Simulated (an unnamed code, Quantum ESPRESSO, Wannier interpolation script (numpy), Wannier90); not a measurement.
# Ag: intrinsic spin Hall effect

How well does Ag turn a charge current into a spin current?

Main program and level: unnamed code; PBEsol, plane waves, spinors with spin–orbit coupling; Wannier interpolation.

## Step 1: Starting point

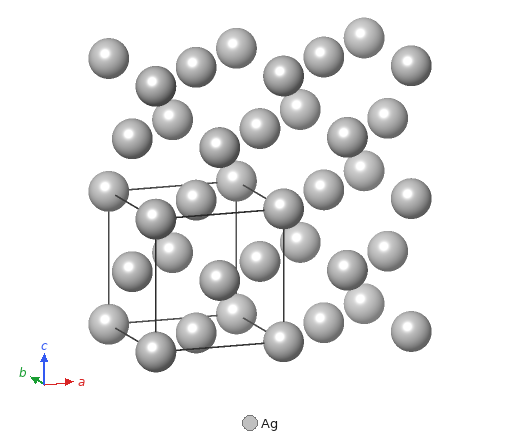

The cell as given, slightly off an axis (silver light grey). 2×1×2 cells are drawn. This picture shows the conventional cell, with its axes. Some periodic images of atoms are drawn too.

The cell is taken from the Crystallography Open Database. 

## Step 2: The state with spin–orbit coupling

Without spin–orbit coupling the spin Hall conductivity of a non-magnetic crystal vanishes, so the run uses two-component states. It also sets the energy scale for the windows of the Wannier step. A path through the zone is solved too, as a test for the model.

File input.yaml:

```yaml
crystal:
  lattice:
    - [0.0, 2.04275, 2.04275]
    - [2.04275, 0.0, 2.04275]
    - [2.04275, 2.04275, 0.0]
  atoms:
    - { symbol: Ag, position: [0.0, 0.0, 0.0] }
kpoints:
  mp_grid: { grid: [9, 9, 9] }
  band_path:
    path:
      - [0.0, 0.0, 0.0]
      - [0.5, 0.0, 0.5]
      - [0.625, 0.25, 0.625]
      - [0.375, 0.375, 0.75]
      - [0.0, 0.0, 0.0]
      - [0.5, 0.5, 0.5]
    npoints: 15
scf:
  occupations: { method: fermi_dirac, width: 0.05 }
  n_extra_bands: 9
  max_iter: 120
hamiltonian:
  xc: pbesol
magnetization:
  noncollinear: true
  spin_orbit: true
output:
  write_bands: true
  eigenvalues: true
checkpoint:
  write: ck
```

On the command line:

```bash
dft run input.yaml --threads 2 --pin off --max-ram 6144MiB --backend cpu --events-out ev --progress --plain --runs-dir out
```

Numbers of over 12 decimals in the logs are rounded to 6 here.

Log:

```text
scf.n_extra_bands = 9 over 19 filled bands (N_el = 19.0): the run solves 28 bands
Engine: dft, aarch64-unknown-linux-gnu
Pseudopotentials: kind: paw_fr
Pseudopotential: Ag, paw_fr, valence charge 19, recommended cutoff 420 eV (normal), Ag.paw#standard-fr
Functional definition: PBEsol
  exchange = pbesol_x
  correlation = pbesol_c
non-collinear run that drives no moment, with spin-orbit: no starting moment large enough to seed its density (crystal.atoms[].spin), no starting occupations that ask for one, no magnetisation constraint and no magnetic field, so the semilocal B_xc is pinned to zero
Crystal: 1 atoms, lattice volume = 17.048 Å³
Basis set: ecut = 420 eV, 331 PW (Γ)
Bands: 28, of which v1, the nominal top of the filled ones, is band 19 counted from 1 (18 counted from 0)
Symmetry: 48 space group operations + 48 with time reversal
Magnetic group: BNS 225.117 (UNI 1619), of the structure as read, at distance tolerance 2.6e-5 Å
k-points: 35 of 729
Projection manifold: j_resolved (fully-relativistic pseudo-atomic orbitals)
Non-local potential: Ag, projectors of the file, l = 0: 3, l = 1: 4, l = 2: 4, l = 3: 2
PAW form: soft (Blöchl's): semilocal exchange-correlation on the pseudo side does not see the compensation charge
PAW frozen core: Ag, regenerated for the run's functional, and the local potential with it (the file was generated under x = pbe(κ = 0.804, μ = 0.219515), c = pbe(β = 0.066725))
PAW one-centre angular grid: Ag, 590 points (default); XC on 96 Gauss nodes
Initial density: superposition of atomic densities (chi_scale 0.1, normalization cell)
Initial wavefunctions: pseudopotential atomic-orbital guess
Functional: x = pbesol(κ = 0.804, μ = 0.123457), c = pbesol(β = 0.046)
SCF iter   1: F=—  HF=-7524.915258 eV  |F-HF|=—  |Δ(HF+E_count)|=         —  Δρ=8.23e-2  dr2=1.22e0  dr2_m=0.00e0 (ungated)  ethr=3.10e-3  |M|=0.00e0 ∫|m|=0.00e0 μB  |m|>n=0.0e0 m-floor=0.0e0 τ_xc=0.0e0  β_m=0.30  ⟨swp⟩=6.8  Hψ=2329  notcnv=0  defer=4
preconditioner: auto → none  [insulator: Δε(μ)=0.406 eV  Ē_g=15.528 eV  σ=0.050 eV  W_gap=0.93  n_scr=8 (ndim 8)  ℏωp=29.8 eV  f_vac=0.000  D(μ)=0.09/eV (n_scr^D=0)  ε∞_Penn≈4.7]
SCF iter   2: F=—  HF=-7524.594334 eV  |F-HF|=—  |Δ(HF+E_count)|=   3.21e-1  Δρ=1.99e-2  dr2=5.40e-2  dr2_m=0.00e0 (ungated)  ethr=3.10e-3  |M|=0.00e0 ∫|m|=0.00e0 μB  |m|>n=0.0e0 m-floor=0.0e0 τ_xc=0.0e0  β_m=0.33  ⟨swp⟩=2.3  Hψ=911  notcnv=0  defer=104
SCF iter   3: F=—  HF=-7524.579729 eV  |F-HF|=—  |Δ(HF+E_count)|=   1.46e-2  Δρ=1.12e-2  dr2=1.01e-2  dr2_m=0.00e0 (ungated)  ethr=2.84e-4  |M|=0.00e0 ∫|m|=0.00e0 μB  |m|>n=0.0e0 m-floor=0.0e0 τ_xc=0.0e0  β_m=0.57  ⟨swp⟩=2.0  Hψ=597  notcnv=0  defer=104
SCF iter   4: F=—  HF=-7524.574766 eV  |F-HF|=—  |Δ(HF+E_count)|=   4.96e-3  Δρ=5.33e-4  dr2=2.21e-5  dr2_m=0.00e0 (ungated)  ethr=5.29e-5  |M|=0.00e0 ∫|m|=0.00e0 μB  |m|>n=0.0e0 m-floor=0.0e0 τ_xc=0.0e0  β_m=0.78  ⟨swp⟩=2.3  Hψ=777  notcnv=0  defer=104
SCF iter   5: F=—  HF=-7524.574758 eV  |F-HF|=—  |Δ(HF+E_count)|=   7.30e-6  Δρ=9.64e-5  dr2=4.63e-7  dr2_m=0.00e0 (ungated)  ethr=1.16e-7  |M|=0.00e0 ∫|m|=0.00e0 μB  |m|>n=0.0e0 m-floor=0.0e0 τ_xc=0.0e0  β_m=0.89  ⟨swp⟩=2.3  Hψ=645  notcnv=0  defer=104
SCF iter   6: F=-7524.574759 eV  HF=-7524.574759 eV  |F-HF|=7.31e-10  |Δ(HF+E_count)|=   2.61e-7  Δρ=4.14e-6  dr2=1.63e-9  dr2_m=0.00e0 (ungated)  ethr=5.26e-10  |M|=0.00e0 ∫|m|=0.00e0 μB  |m|>n=0.0e0 m-floor=0.0e0 τ_xc=0.0e0  ⟨swp⟩=6.9  Hψ=1715  notcnv=0
SCF 1 converged in 6 iterations: F = -7524.574759 eV  dr2 = 1.63e-9
  greatest PAW one-centre occupation: 1.001 electrons in one spin orbital (limit 2), on the Ag atom at site 0 (counted from 0), in its partial waves of l = 0
NSCF: frozen V_eff on 76 k-points
SCF converged after 6 iterations
Magnetization: |M| = 0.0000 μB,  M = (+0.0000, +0.0000, +0.0000) μB
Absolute magnetization: 0.0000 μB (∫|m|)
  site 0: m = (+0.0000, +0.0000, +0.0000) μB, |m| = 0.0000 μB  (R = 1.19 Å)
Free energy (F): -7524.574759 eV
Harris-Foulkes:  -7524.574759 eV  (|F-HF|=7.31e-10)
Internal energy: -7524.573947 eV  (E = F + TS)
E sigma→0 (E₀):  -7524.574353 eV
Entropy (-TS):   -0.000811 eV (-0.811 meV/atom)
Fermi energy:    17.441409 eV
--- Per-component energies (eV) ---
  E_band       = -237.397864
  E_kinetic    = 527.134636
  E_local      = -2192.382547  (includes V_loc(G=0)·N_el)
  E_nonlocal   = 80.851949
  E_hartree    = 995.819410
  E_xc         = -183.690701
  E_vxc        = -234.377304  (∫ρ·V_xc dr)
  E_paw        = -3835.808944  (= ΣΔE_a)
  E_vpaw       = -410.261416  (= ΣTr[D̂ρ^β])
  E_aug_tail   = 0.000305  (compensation charges beyond the density's cutoff)
  E_ewald      = -2916.822938
  E_core_change = 0.324882  (= ΣΔE_core)
  E_smearing   = -0.000811  (= −TS)
  E_closure    = -0.000000  (closes the sum)
  Σ components = -7524.574759   (vs F -7524.574759, Δ=0.00e0)
--- Band table (eV; the first three rows and the last of 35) ---
  k-point 0: bands = [... 15 lower, 12.6381, 13.5352, 13.5352, 13.5352, 13.5352, 33.0085, 33.0085, 36.3307, ... 5 higher]
  k-point 1: bands = [... 15 lower, 12.7031, 13.4720, 13.4720, 13.5393, 13.5393, 32.8186, 32.8186, 34.3645, ... 5 higher]
  k-point 2: bands = [... 15 lower, 12.8498, 13.4709, 13.4709, 13.6808, 13.6808, 29.3170, 29.3170, 33.7606, ... 5 higher]
  k-point 34: bands = [... 15 lower, 13.5590, 14.4185, 14.4185, 21.1515, 21.1515, 23.9622, 23.9622, 24.7968, ... 5 higher]
```

Elapsed: 3.2 s, on 2 threads of Arm Neoverse V1, shared host; peak memory 0.32 GiB.

Reading the cycles: dr2 is the Hartree energy of the density residual (eV), the measure of convergence; HF is the Harris–Foulkes estimate of the energy, which meets the free energy F at convergence.

Numbers from this step:

- Fermi energy: 17.44 eV

The run, held to time reversal, converged; its Fermi energy lies at 17.44 eV on this program's zero.

## Step 3: The Wannier set

Hall sums need up to millions of k-points, far too many to solve directly. Wannier functions carry the Hamiltonian from a coarse mesh to any point. States in the frozen window are kept exactly on the mesh, and the wide outer window gives the s and p orbitals states to project on.

Trial orbitals: Ag 5s, Ag 5p and Ag 4d (18 spinor functions). The windows are counted from the Fermi energy of the run before: outer to 37.6 eV above it, frozen to 3.0 eV.

input.yaml, the sections that differ from step 2:

```yaml
kpoints:
  mp_grid: { grid: [9, 9, 9] }
checkpoint:
  read: ck
output:
  wannier:
    kmesh: [6, 6, 6]
    projections:
      - { species: Ag, l: s, shell: 5 }
      - { species: Ag, l: p, shell: 5 }
      - { species: Ag, l: d, shell: 4 }
    seedname: w
    disentanglement: { window: [9.18, 55.0], frozen_window: [9.18, 20.44] }
# crystal, scf, hamiltonian, magnetization: as in step 2
```

Log:

```text
Ag: the file doesn't list 5p, so it is added from the neutral free atom; the dataset's partial waves leave at most 1.1e-2 of an orbital's norm unspanned inside its sphere
[...]
Crystal: 1 atoms, lattice volume = 17.048 Å³
Basis set: ecut = 420 eV, 331 PW (Γ)
Bands: 28, of which v1, the nominal top of the filled ones, is band 19 counted from 1 (18 counted from 0)
[... 1 set-up line left out ...]
[...]
k-points: 35 of 729
Projection manifold: j_resolved (fully-relativistic pseudo-atomic orbitals)
[...]
Stability of the state it starts from, as read at its close in the noncollinear treatment: not read negative (Ritz values of 1 − χ₀K, real part plus size of imaginary part, from 1.0 to 2.8, by its mixing steps under the symmetry group of the SCF that read it)
[...]
iter 1 solved again at ethr=1.08e-8 eV; its pass at ethr=3.10e-3 eV (dr2=2.05e-6 eV) is discarded
[...]
SCF iter   2: F=-7524.574759 eV  HF=-7524.574759 eV  |F-HF|=1.73e-10  |Δ(HF+E_count)|=  8.59e-10  Δρ=1.73e-6  dr2=1.44e-10  dr2_m=0.00e0 (ungated)  ethr=9.36e-12  |M|=0.00e0 ∫|m|=0.00e0 μB  |m|>n=0.0e0 m-floor=0.0e0 τ_xc=0.0e0  ⟨swp⟩=4.0  Hψ=1397  notcnv=0
SCF 1 converged in 2 iterations: F = -7524.574759 eV  dr2 = 1.44e-10
[...]
NSCF: frozen V_eff on 19 k-points
the Wannier pass solved 19 of the 216 points of its mesh, and has the states at the others by symmetry: states obtained by the crystal's operations at points that were solved too leave a residual of 4.36e-13 eV (read by the count's bands and the next), within 4.76e-6 eV
[...]
SCF converged after 2 iterations
Magnetization: |M| = 0.0000 μB,  M = (+0.0000, +0.0000, +0.0000) μB
Absolute magnetization: 0.0000 μB (∫|m|)
  site 0: m = (+0.0000, +0.0000, +0.0000) μB, |m| = 0.0000 μB  (R = 1.19 Å)
Free energy (F): -7524.574759 eV
[...]
Internal energy: -7524.573947 eV  (E = F + TS)
E sigma→0 (E₀):  -7524.574353 eV
Entropy (-TS):   -0.000811 eV (-0.811 meV/atom)
Fermi energy:    17.441414 eV
[...]
--- Band table (eV; the first three rows and the last of 35) ---
  k-point 0: bands = [... 15 lower, 12.6381, 13.5353, 13.5353, 13.5353, 13.5353, 33.0085, 33.0085, 36.3307, ... 5 higher]
  k-point 1: bands = [... 15 lower, 12.7032, 13.4720, 13.4720, 13.5393, 13.5393, 32.8186, 32.8186, 34.3645, ... 5 higher]
  k-point 2: bands = [... 15 lower, 12.8499, 13.4710, 13.4710, 13.6808, 13.6808, 29.3170, 29.3170, 33.7606, ... 5 higher]
  k-point 34: bands = [... 15 lower, 13.5590, 14.4185, 14.4185, 21.1515, 21.1515, 23.9623, 23.9623, 24.7968, ... 5 higher]
```

It took 9.8 s on 2 threads; peak memory 0.57 GiB.

The run wrote the overlaps, projections and energies for the next step.

## Step 4: Interpolation on dense meshes

Now the model is summed over the zone. Several meshes show the convergence; the finer ones use the symmetry of the state to skip equivalent points.

A script picks the subspace from the projections, lowers the spread by a short descent, and takes spin and orbital operators from the orthonormalised projections. Pairs of states closer than 0.02 eV are damped in the spin and orbital sums (the key broadening serves the optics alone). Meshes are rounded to multiples of the Wannier mesh, and the results are averaged over the point group, which imposes its zeros and equalities. The tops of the windows are set anew from the energies on the Wannier mesh. 

File berry.in:

```
seed = w
model = projections
fermi_energy = 17.44141
temperature = 300
threads = 2
electrons = 11
meshes = 42 42 42  90 90 90  132 132 132
reduce_mesh = true
outer_window = 9.18 51.52
frozen_window = 9.18 20.44
subspace_iterations = 15
spread_steps = 150
start = atomic
broadening = 0.2
bands_file = bands.tsv
path = 0 0 0  0.5 0 0.5  0.625 0.25 0.625  0.375 0.375 0.75  0 0 0  0.5 0.5 0.5
check_window = 1.5
```

On the command line:

```bash
python berry.py berry.in
```

Log:

```text
Wannier interpolation of Berry-phase quantities

 bands 46, functions 18, k-points 216 (6 6 6), neighbours 8
 states in the outer window: 26 to 36; frozen: 10 to 12
 subspace: Omega_I = 13.6353 A^2 after 15 iterations; least singular value of the projections 8.88e-02; spread descent 15 steps; share on the trial orbitals 0.9925
 total spread 22.1629 A^2
   n      centre (A)                     spread (A^2)
   1    0.0000    0.0000    0.0000     1.6965
   2    0.0000    0.0000    0.0000     1.6965
   3    0.0000    0.0000    0.0000     2.0940
   4    0.0000    0.0000    0.0000     2.0940
   5    0.0000    0.0000    0.0000     2.0940
   6    0.0000    0.0000    0.0000     2.0940
[...]
sums are averaged over 96 operations of the point group (48 with time reversal)
 Fermi level of the model for 11 electrons at 300 K: 17.1871 eV (-254 meV from the typed one)

 bands on the path within 1.5 eV of the Fermi level: miss against the run's own, r.m.s. 37.1 meV, largest 83 meV (42 levels)
 model ready after 9 s

 anomalous Hall conductivity at the Fermi level (S/cm)
   mesh            T = 0: yz          zx          xy    |  T: yz          zx          xy       seconds   points summed
   42   42   42          0.0         0.0         0.0  |         0.0         0.0         0.0      20.7     74088
   90   90   90          0.0         0.0         0.0  |         0.0         0.0         0.0       7.4     25920
  132  132  132          0.0         0.0         0.0  |         0.0         0.0         0.0      19.8     70848
 mesh 42 42 42: spin Hall z:xy x:yz y:zx      58.4      58.4      58.4; orbital    -801.3    -801.3    -801.3; Nernst   0.000   0.000   0.000
 mesh 90 90 90: spin Hall z:xy x:yz y:zx      58.3      58.3      58.3; orbital    -801.3    -801.3    -801.3; Nernst   0.000   0.000   0.000
 mesh 132 132 132: spin Hall z:xy x:yz y:zx      58.4      58.4      58.4; orbital    -801.7    -801.7    -801.7; Nernst   0.000   0.000   0.000
 largest part removed by the averaging on the shifted mesh 42 42 42 (noise of model and mesh): ahc 0, shc 0, ohc 1

 at the Fermi level, T = 300 K: states below 11.000, density of states 0.268 /eV a cell
[...]
plasma energies xx yy zz (eV):    9.027    9.027    9.027
[...]
spin Hall conductivity ((hbar/e) S/cm); rows current, columns field
   x         0.0        0.0        0.0
             0.0        0.0       58.4
             0.0      -58.4        0.0
   y         0.0        0.0      -58.4
             0.0        0.0        0.0
            58.4        0.0        0.0
   z         0.0       58.4        0.0
           -58.4        0.0        0.0
             0.0        0.0        0.0
 orbital (atom-centred) Hall conductivity ((hbar/e) S/cm); rows current, columns field
   x         0.0        0.0        0.0
             0.0        0.0     -801.7
             0.0      801.7        0.0
   y         0.0        0.0      801.7
             0.0        0.0        0.0
          -801.7        0.0        0.0
   z         0.0     -801.7        0.0
           801.7        0.0        0.0
             0.0        0.0        0.0
[...]
done after 56 s
```

The job ended after 57 s (2 threads; peak memory 0.33 GiB; 1.8 min of CPU time).

The model's Fermi energy had to move by over 0.25 eV to hold the electrons, so its sums are not taken as properties.

This step gave:

* least singular value of the projections: 0.08880
* miss along the path near the Fermi energy, r.m.s.: 0.03713 eV
* miss along the path near the Fermi energy, largest: 0.08265 eV

## Step 5: Results

- Hall conductivities: none obtained

No Hall value is taken from this chain: the model's Fermi energy moved too far, as told above.

[Logs and program files are shortened in this print: banners, set-up blocks, solver, clock and traceback lines can be left out without a mark of their own.]

[Logs are printed without paths, hosts, clocks, repeated set-up lines and the standing remarks that a program may print on its own settings, such as how far it seeks lower states.]

[Hosts, paths, dates, database ids (printed as entryN), source tags and the programs' standing remarks are cut or masked in the printed files.]

[Where a cell is said to come from a database of computed structures, the database is the Materials Project.]

[Lattice constants of own cells that a recipe calls measured were typed without a cited source.]

[This study's Quantum ESPRESSO runs used version 7.5.]
